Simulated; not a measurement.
# Charge state +2 of Nb_Al in AlN (F-43m), part 2 of 2

Wanted: the geometry of Nb_Al at charge +2 in AlN (F-43m), and the states that it brings. We take a cell of 54 host atoms with 1 Al taken out and 1 Nb put in.

Plane-wave PAW DFT, r2SCAN; relaxation and single points of a defect supercell at fixed charge in a uniform background.

So far: The structure; Relaxation, r2SCAN.

## Step 2: Relaxation, r2SCAN (continued)

Level of this step: plane-wave PAW DFT, r2SCAN; relaxation of all atoms of a defect supercell at fixed charge in a uniform background; PAW set soft_1.

Step by step:

| step | energy less that of the first step (eV) | largest force component (eV/Å) |
| --- | --- | --- |
| 1 | 0.0000 | 2.5548 |
| 2 | -2.0402 | 1.2371 |
| 3 | -2.5460 | 0.2033 |
| 4 | -2.5433 | 0.2507 |
| 5 | -2.5532 | 0.0308 |
| 6 | -2.5531 | 0.0440 |
| 7 | -2.5535 | 0.0041 |

Relaxation steps 4, 6 were tried and not accepted.

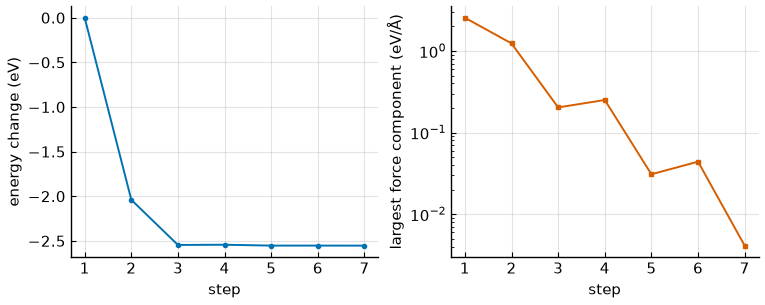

Energy and largest force along the relaxation.

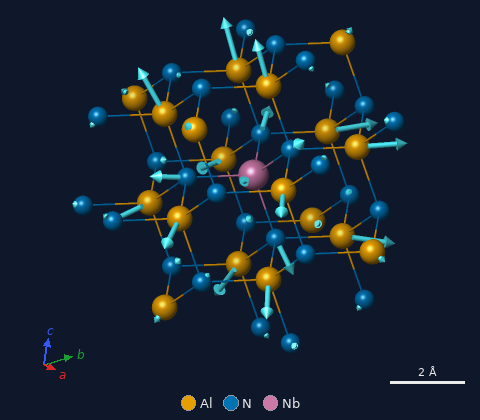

Displacements in the relaxation from the typed sites near the centre, exaggerated, the mean shift taken out; the longest in the cell stands for 0.07 Å.

The atoms that moved most (Å, from the sites as typed, ahead of the random displacement, the mean shift of all atoms taken out):

| atom | dx | dy | dz | length |
| --- | --- | --- | --- | --- |
| Al33 | -0.047 | -0.047 | -0.028 | 0.072 |
| Al17 | -0.027 | -0.047 | -0.047 | 0.072 |
| Al29 | -0.047 | -0.027 | -0.047 | 0.072 |
| Al5 | 0.044 | -0.044 | 0.029 | 0.069 |
| Al21 | 0.029 | -0.044 | 0.044 | 0.068 |
| Al13 | 0.044 | 0.029 | -0.044 | 0.068 |
| Al25 | 0.029 | 0.044 | -0.044 | 0.068 |
| Al47 | -0.043 | 0.044 | 0.029 | 0.068 |

The largest force component ends at 0.0041 eV/Å, within the tolerance of 0.02 eV/Å. The energy fell by 2.55 eV, counted from the randomly displaced start.

Neighbours of Nb35 at the end:

| atom | distance (Å) |
| --- | --- |
| N34 | 1.935 |
| N30 | 1.935 |
| N18 | 1.935 |
| N36 | 1.939 |
| Al17 | 3.140 |
| Al29 | 3.140 |
| Al33 | 3.140 |
| Al13 | 3.152 |
| Al5 | 3.152 |
| Al21 | 3.152 |
| Al25 | 3.152 |
| Al51 | 3.152 |
| Al47 | 3.152 |
| Al23 | 3.160 |
| Al31 | 3.160 |
| Al53 | 3.160 |

## Step 3: Levels and charges at this geometry

The relaxed structure is kept and the sampling changed to a 2×2×2 shifted mesh. This run also reports how far each state near the gap is spread.

The sampling is now a 2×2×2 shifted mesh.

qp2.point/input.yaml reads:

```yaml
crystal:
  checkpoint: "../qp2.relax.run"
  host: checkpoint
total_charge: 2
basis:
  ecutwfc: 500
  xc_grid: 2
hamiltonian:
  xc: r2scan
  pseudopotentials: { kind: paw, paw: { folder: soft_1 } }
kpoints:
  mp_grid: { grid: [2, 2, 2], shift: [0.5, 0.5, 0.5] }
scf:
  occupations: { method: fermi_dirac, width: 0.01 }
  max_iter: 80
output:
  forces: true
  eigenvalues: true
  charged_corrections:
    epsilon: 4.64
    static_epsilon: 8.51
    defect_position: [0.333333, 0.666667, 0.666667]
  eigenstates: { localisation: true }
  populations: true
checkpoint:
  read: "../qp2.relax.run"
  write: "../qp2.point.run"
  compress: false
  write_wavefunctions: false
  write_every: 100000
```

Launch:

```console
$ dft run input.yaml --threads 4 --pin off --max-ram 7536MiB --backend cpu --events-out ev --progress --plain --runs-dir out
```

Numbers of over 12 decimals in the logs are rounded to 6 here.

The log of the run:

```text
[...]
crystal.checkpoint: the structure is that of <dir>, a `relax` run, at its step 7: its result, under r2scan at a charge of 2 e; 54 atoms read, 0 with a starting moment; crystal.structure_sha256 for this input is
[...]
Crystal: 54 atoms, lattice volume = 563.102 Å³
Basis set: ecut = 500 eV, 14331 PW (Γ), exchange–correlation on 144×144×144 points (8 copies of the dense FFT grid, shifted against one another)
Bands: 166, of which v1, the nominal top of the filled ones, is band 112 counted from 1 (111 counted from 0)
Symmetry: 1 space group operations
[...]
k-points: 4 of 8 (time reversal used)
[...]
Stability of the state it starts from, as read at its close in the unpolarized treatment: not read negative (Ritz values of 1 − χ₀K, real part plus size of imaginary part, from 1.1 to 1.5, by its mixing steps under no symmetry)
[...]
SCF iter   8: F=-29107.691491 eV  HF=-29107.691491 eV  |F-HF|=1.32e-9  |Δ(HF+E_count)|=   2.57e-8  Δρ=1.57e-6  dr2=8.28e-9  dr2_τ=9.43e-10  ethr=4.46e-11  ⟨swp⟩=11.2  Hψ=2515  notcnv=0
SCF 1 converged in 8 iterations: F = -29107.691491 eV  dr2 = 8.28e-9
[...]
SCF converged after 8 iterations
Free energy (F): -29107.691491 eV
[...]
Internal energy: -29107.691491 eV  (E = F + TS)
E sigma→0 (E₀):  -29107.691491 eV
Fermi energy:    8.838337 eV
[...]
--- Forces (eV/Å), atoms counted from 1 ---
  atom   1  Al     0.03972878     0.04136542     0.04276084
  atom   2  N     -0.04171070    -0.04120533    -0.04121466
  [... 2 atoms left out ...]
  atom   5  Al     0.04136268     0.02566417     0.01156486
  [... 12 atoms left out ...]
  atom  18  N     -0.11961841    -0.06908364    -0.06869378
  [... 2 atoms left out ...]
  atom  21  Al     0.00966646     0.02757876     0.04008180
  [... 1 atom left out ...]
  atom  23  Al     0.02837767     0.03407926     0.02913317
  [... 6 atoms left out ...]
  atom  30  N     -0.07113915    -0.11791748    -0.07082324
  atom  31  Al     0.03056219     0.02861510     0.03251518
  [... 2 atoms left out ...]
  atom  34  N     -0.07162780    -0.07304458    -0.11674558
  atom  35  Nb     0.14382021     0.14279351     0.14054285
  atom  36  N      0.00816838     0.00364714     0.00594584
  [... 16 atoms left out ...]
  atom  53  Al     0.03261619     0.02985509     0.02923407
  [... 1 atom left out ...]
  max |Σ_I F_I| component: 3.80e-2 eV/Å
--- Charged-cell corrections in eV (Makov–Payne, q = +2.000 e, ε = 4.640 of the electrons, 8.510 with the ions) ---
[...]
E_corr1          = +2.170906  (monopole, q²α_M/2εL)
  F Makov-Payne    = n/a  (the rows are of the electrons' constant alone; dft place-levels tells what screens the charge)
[...]
--- Band table (eV) ---
[...]
[... further k-points left out ...]
--- Löwdin populations: 54 sites ---
  site symbol       q [e]
     0     Al      1.8664
     1      N      6.0331
  [... 2 atoms left out ...]
     4     Al      1.8751
  [... 12 atoms left out ...]
    17      N      5.8317
  [... 2 atoms left out ...]
    20     Al      1.8751
  [... 1 atom left out ...]
    22     Al      1.8740
  [... 6 atoms left out ...]
    29      N      5.8316
    30     Al      1.8740
  [... 2 atoms left out ...]
    33      N      5.8315
    34     Nb     11.6264
    35      N      5.8312
  [... 16 atoms left out ...]
    52     Al      1.8740
  [... 1 atom left out ...]
  spilling = 0.007458 (of n_electrons = 224.000000)
```

Elapsed: 47 s, on 4 threads of Arm Neoverse V1, shared host; peak memory 2.6 GiB; 3 min of CPU time.

Reading the cycles: dr2 is the Hartree energy of the density residual (eV), the measure of convergence; HF is the Harris–Foulkes estimate of the energy, which meets the free energy F at convergence.

Under r2SCAN at a 2×2×2 shifted mesh the largest force component on this structure is 0.14 eV/Å, so it isn't at rest in these settings.

From eigenstates.tsv, first k-point; energies on the run's zero. The participation number counts the atoms that a state is spread over, of 54; bands count from 0.

| spin | band | energy (eV) | occupation | participation | largest share on | share |
| --- | --- | --- | --- | --- | --- | --- |
| both | 106 | 6.724 | 2.00 | 24.2 | N10 | 0.09 |
| both | 107 | 6.737 | 2.00 | 26.8 | N2 | 0.06 |
| both | 108 | 6.828 | 2.00 | 29.1 | N38 | 0.06 |
| both | 109 | 6.828 | 2.00 | 29.1 | N38 | 0.06 |
| both | 110 | 7.073 | 2.00 | 24.3 | N2 | 0.08 |
| both | 111 | 7.073 | 2.00 | 24.3 | N40 | 0.08 |
| both | 112 | 10.603 | 0.00 | 3.0 | Nb35 | 0.56 |
| both | 113 | 10.604 | 0.00 | 3.0 | Nb35 | 0.56 |
| both | 114 | 11.404 | 0.00 | 8.8 | Nb35 | 0.30 |
| both | 115 | 11.606 | 0.00 | 8.4 | Nb35 | 0.31 |
| both | 116 | 11.606 | 0.00 | 8.4 | Nb35 | 0.31 |

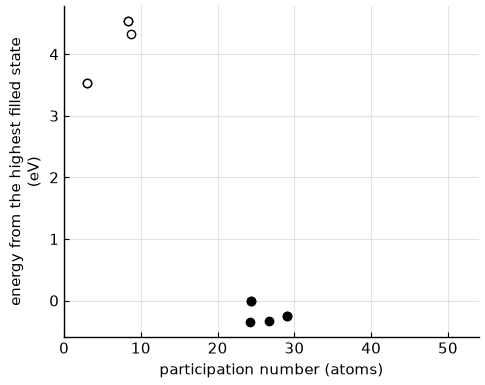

States next to the filling edge at the first k-point: energy against spread. Filled marks are occupied, open marks empty.

Under r2SCAN at the first k-point of a 2×2×2 shifted mesh, the highest filled state is spread over 24 of 54 atoms, and the lowest empty one, 3.53 eV above it, is spread over 3 of 54 atoms.

Löwdin populations of the atoms near the centre, and their excess over far atoms of the same element, which can also hold differences between inequivalent host sites (the log counts sites from 0):

| atom | distance from the centre (Å) | electrons | excess |
| --- | --- | --- | --- |
| Nb35 | 0.03 | 11.626 | - |
| N36 | 1.91 | 5.831 | -0.203 |
| N18 | 1.94 | 5.832 | -0.202 |
| N34 | 1.94 | 5.832 | -0.202 |
| N30 | 1.95 | 5.832 | -0.202 |
| Al23 | 3.13 | 1.874 | 0.008 |
| Al31 | 3.14 | 1.874 | 0.008 |
| Al53 | 3.14 | 1.874 | 0.008 |

From the caveats of place-levels on the r2SCAN run of this state at a 2×2×2 shifted mesh, each cut to its opening words:

- charge +2: it parts from the run at its places by a charge that spreads by about 1.8 Å along one vector (1.3 Å or more is wide), by its potential at epsilon 4.64, taken [...]
- charge +2: its alignment with the host at atomic sites is doubtful: the mean over the far sites moves by -0.1269 eV from their farther parts to their nearer, more than [...]

## Step 4: Results

| Item | Value |
| --- | --- |
| charge | +2 |
| total moment | none, the run has no spin polarisation |
| energy gained in the first finished relaxation of this state as set up | 2.55 eV, from the randomly displaced start |
| largest displacement from the ideal sites | 0.07 Å |
| neighbours of Nb35 | N 1.93, N 1.93, N 1.94, N 1.94, Al 3.14, Al 3.14, Al 3.14, Al 3.15, Al 3.15, Al 3.15, Al 3.15, Al 3.15, Al 3.15, Al 3.16 Å |
| move of Nb35 off its site | 0.02 Å |
| highest filled state at the first k-point | spread over 24 of 54 atoms |
| lowest empty state at the first k-point | 3.53 eV above it, spread over 3 of 54 atoms |

What this shows: At charge +2 the cell relaxes by 2.55 eV from its start (a figure that depends in part on that start) in its first finished relaxation; after the last one (r2SCAN) atoms stand up to 0.07 Å from the ideal sites; at the first k-point the highest filled state is spread over 24 of 54 atoms and the lowest empty one lies 3.53 eV above it. place-levels (r2SCAN) holds charge +2 at 0 μB, and puts (+2/+1) at 2.54 eV above the valence top, with a gap of 3.92 eV. The energy fell by 2.553 eV from the randomly displaced start; against the sites as typed, Al33 ends farthest off, by 0.07 Å, once the mean shift is taken out. Against a neutral run at the same places, place-levels reads the difference in charge as wide (1.77 Å where it is widest against the cell, wide from 1.31 Å); the carrier so read can be that of either run. Limits: r2SCAN makes the gap too small and tends to spread out bound carriers; force components of up to 0.14 eV/Å remain in a run at the final settings.

[Logs are printed without paths, hosts, clocks, repeated set-up lines and the standing remarks that a program may print on its own settings, such as how far it seeks lower states.]

[Hosts, paths, dates, database ids (printed as entryN), source tags and the programs' standing remarks are cut or masked in the printed files.]

[A defect's name tells the site on which it was built; relaxed atoms can leave that site.]

[For some hosts the program warned that the k-mesh of the response run may be too coarse for force constants and the static dielectric constant; such warnings are not shown here.]
